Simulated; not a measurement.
**Field-gradient calculation, with input and output: GaC₅₃ (part 1 of 4)**

The run: field-gradient calculation of GaC₅₃ (defect cell, 54 atoms in the cell). Method and program: DFT, r2SCAN, plane-wave PAW, default files, scalar-relativistic, spin-polarised.

It belongs to a series of runs on one base structure; here: Ga on a C site, charge +0, r2SCAN at the relaxed positions.

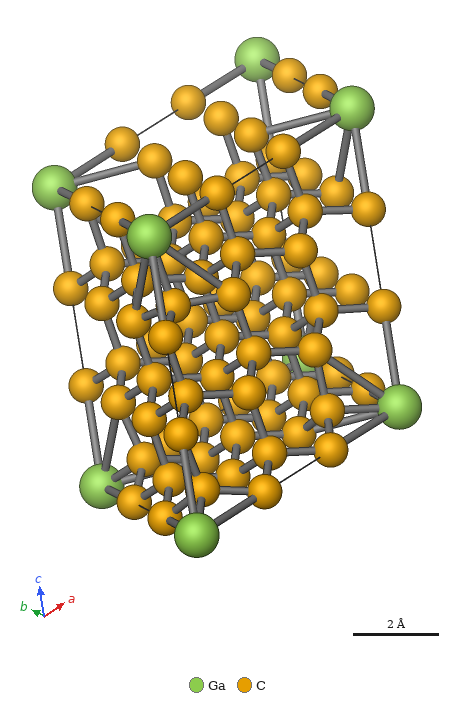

The input geometry (ball-and-stick view of the cell of the calculation, seen slightly off an axis).

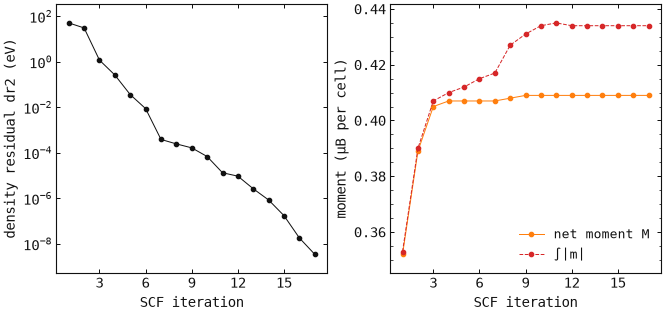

Convergence of the self-consistent field: density residual dr2 and magnetic moment against the SCF iteration. The residual falls at every step. The net moment stays at 0.4 μB per cell.

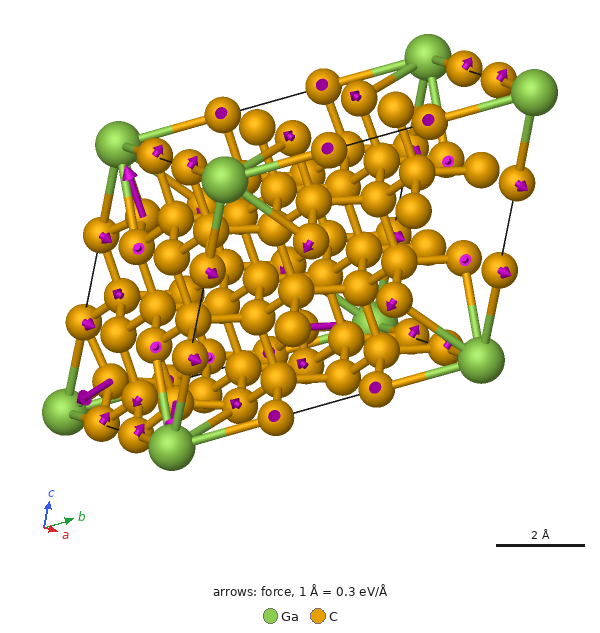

Forces on the atoms as pink arrows (ball-and-stick view of the cell of the calculation, seen slightly off an axis); the smallest are left out. The largest act on C28 (0.40 eV/Å); C30 (0.39 eV/Å); C34, C46 (0.38 eV/Å). Atoms are counted from 1 in the order of the input and aren't labelled in the picture. The geometry is not a stationary point of this energy.

The input that produced these results follows, with the program's output.

The input
```yaml
crystal:
  lattice:
    - [0.0, 5.35011, 5.35011]
    - [5.35011, 0.0, 5.35011]
    - [5.35011, 5.35011, 0.0]
  atoms:
    - { symbol: Ga, position: [3.56847e-05, 3.56847e-05, 0.0002619757], spin: 1.0 }
    - { symbol: C, position: [0.0013568111, 0.0013568111, 0.3360942423] }
    - { symbol: C, position: [0.001349983, 0.001349983, 0.6617702015] }
    - { symbol: C, position: [0.0013448105, 0.3358425903, 0.0016164629] }
    - { symbol: C, position: [-0.0005978232, 0.3335189993, 0.3338532942] }
    - { symbol: C, position: [0.0013292831, 0.3358336099, 0.6618128873] }
    - { symbol: C, position: [0.0013320859, 0.6615325251, 0.0015952585] }
    - { symbol: C, position: [0.0013337492, 0.6615495697, 0.3360932535] }
    - { symbol: C, position: [0.0003631348, 0.6665523624, 0.6668360601] }
    - { symbol: C, position: [0.3358425903, 0.0013448105, 0.0016164629] }
    - { symbol: C, position: [0.3335189993, -0.0005978232, 0.3338532942] }
    - { symbol: C, position: [0.3358336099, 0.0013292831, 0.6618128873] }
    - { symbol: C, position: [0.3335303125, 0.3335303125, -0.0003036597] }
    - { symbol: C, position: [0.3335229078, 0.3335229078, 0.3338676985] }
    - { symbol: C, position: [0.3335182625, 0.3335182625, 0.6667792531] }
    - { symbol: C, position: [0.3358223553, 0.6615739203, 0.0015898918] }
    - { symbol: C, position: [0.3335287852, 0.6664755046, 0.3338257876] }
    - { symbol: C, position: [0.3335214794, 0.6664822185, 0.6667712851] }
    - { symbol: C, position: [0.6615325251, 0.0013320859, 0.0015952585] }
    - { symbol: C, position: [0.6615495697, 0.0013337492, 0.3360932535] }
    - { symbol: C, position: [0.6665523624, 0.0003631348, 0.6668360601] }
    - { symbol: C, position: [0.6615739203, 0.3358223553, 0.0015898918] }
    - { symbol: C, position: [0.6664755046, 0.3335287852, 0.3338257876] }
    - { symbol: C, position: [0.6664822185, 0.3335214794, 0.6667712851] }
    - { symbol: C, position: [0.6665481886, 0.6665481886, 0.0006355017] }
    - { symbol: C, position: [0.6664726565, 0.6664726565, 0.3338235245] }
    - { symbol: C, position: [0.6665471553, 0.6665471553, 0.6668521164] }
    - { symbol: C, position: [0.0959643358, 0.0959643358, 0.096269076] }
    - { symbol: C, position: [0.0826227787, 0.0826227787, 0.4176717765] }
    - { symbol: C, position: [0.0959418808, 0.0959418808, 0.7123825692] }
    - { symbol: C, position: [0.0826404932, 0.4173242722, 0.0829598557] }
    - { symbol: C, position: [0.0826412058, 0.4173422469, 0.4176664785] }
    - { symbol: C, position: [0.0841460105, 0.4164098944, 0.7500158264] }
    - { symbol: C, position: [0.095982339, 0.7119856697, 0.096276822] }
    - { symbol: C, position: [0.084168385, 0.7497168088, 0.4167157969] }
    - { symbol: C, position: [0.0841550526, 0.749719145, 0.7499840211] }
    - { symbol: C, position: [0.4173242722, 0.0826404932, 0.0829598557] }
    - { symbol: C, position: [0.4173422469, 0.0826412058, 0.4176664785] }
    - { symbol: C, position: [0.4164098944, 0.0841460105, 0.7500158264] }
    - { symbol: C, position: [0.4173102146, 0.4173102146, 0.0829954507] }
    - { symbol: C, position: [0.416761384, 0.416761384, 0.4170690914] }
    - { symbol: C, position: [0.4167557272, 0.4167557272, 0.7500299401] }
    - { symbol: C, position: [0.4164266712, 0.7497201368, 0.0844424633] }
    - { symbol: C, position: [0.4167610142, 0.7497266894, 0.4170559624] }
    - { symbol: C, position: [0.4164230888, 0.7497216826, 0.7499961148] }
    - { symbol: C, position: [0.7119856697, 0.095982339, 0.096276822] }
    - { symbol: C, position: [0.7497168088, 0.084168385, 0.4167157969] }
    - { symbol: C, position: [0.749719145, 0.0841550526, 0.7499840211] }
    - { symbol: C, position: [0.7497201368, 0.4164266712, 0.0844424633] }
    - { symbol: C, position: [0.7497266894, 0.4167610142, 0.4170559624] }
    - { symbol: C, position: [0.7497216826, 0.4164230888, 0.7499961148] }
    - { symbol: C, position: [0.7497059846, 0.7497059846, 0.0844355643] }
    - { symbol: C, position: [0.7497053553, 0.7497053553, 0.416721456] }
    - { symbol: C, position: [0.7500004103, 0.7500004103, 0.7502891912] }
magnetization:
  spin_polarized: true
kpoints:
  mp_grid: { grid: [3, 3, 3] }
scf:
  occupations: { method: fermi_dirac, width: 0.01 }
hamiltonian:
  xc: r2scan
  pseudopotentials: { kind: paw }
output:
  forces: true
  stress: true
  populations: true
  efg: { quadrupole_moments_barn: { Ga: 0.107 }, contact_densities: true }
```

Launched with:
```bash
dft run input.yaml --threads 4 --pin off --max-ram 8192MiB --backend cpu --events-out ev --progress --plain --runs-dir out
```

Log
```
Engine: dft, aarch64-unknown-linux-gnu
Pseudopotentials: kind: paw
Pseudopotential: Ga, paw, valence charge 13, recommended cutoff 500 eV (meta_gga), Ga.paw
Pseudopotential: C, paw, valence charge 4, recommended cutoff 500 eV (meta_gga), C.paw
Functional definition: r2SCAN
  parameter k0 = 0.174
  parameter k1 = 0.065
  parameter a1 = 4.9479
  exchange = r2scan_x(k0 = k0, k1 = k1, a1 = a1)
  correlation = r2scan_c
Crystal: 54 atoms, lattice volume = 306.280 Å³
Basis set: ecut = 500 eV, 7799 PW (Γ), exchange–correlation on 240×240×240 points (64 copies of the dense FFT grid, shifted against one another)
Bands: 167, of which v1, the nominal top of the filled ones, is band 113 counted from 1 (112 counted from 0)
Symmetry: 2 space group operations
Space group: Cm (ITA 8), of the structure as read, at distance tolerance 6.7e-5 Å
Magnetic group: BNS 8.32 (UNI 39), of the structure as read, at distance tolerance 6.7e-5 Å
k-points: 10 of 27 (time reversal used)
Non-local potential: Ga, projectors of the file, l = 0: 2, l = 1: 2, l = 2: 3, l = 3: 1
Non-local potential: C, projectors of the file, l = 0: 2, l = 1: 2, l = 2: 1
PAW form: soft (Blöchl's): semilocal exchange-correlation on the pseudo side does not see the compensation charge
PAW frozen core: Ga, regenerated for the run's functional (the file was generated under x = pbe(κ = 0.804, μ = 0.2195149727645171), c = pbe(β = 0.06672455060314922))
PAW frozen core: C, regenerated for the run's functional (the file was generated under x = pbe(κ = 0.804, μ = 0.2195149727645171), c = pbe(β = 0.06672455060314922))
PAW one-centre angular grid: Ga, 590 points (default); XC on 160 Gauss nodes
PAW one-centre angular grid: C, 302 points (default); XC on 239 of its mesh's 2573 points in the sphere
Initial density: superposition of atomic densities (chi_scale 0.1, normalization cell, long waves kept (reshape's long-wave potential 0.22 eV rms))
Starting moments: Σ|m| = 1 μB on 1 of 54 sites
Initial wavefunctions: pseudopotential atomic-orbital guess
Functional: x = r2scan, c = r2scan; τ floored in thin density (d = 2e-4 eV/Å³)
```

The run behind this (54 atoms in its input) took 2.6 min (wall time) on 4 threads of Arm Neoverse V2, with a peak memory of 2.7 GiB. The host was shared, and the program was a development build.
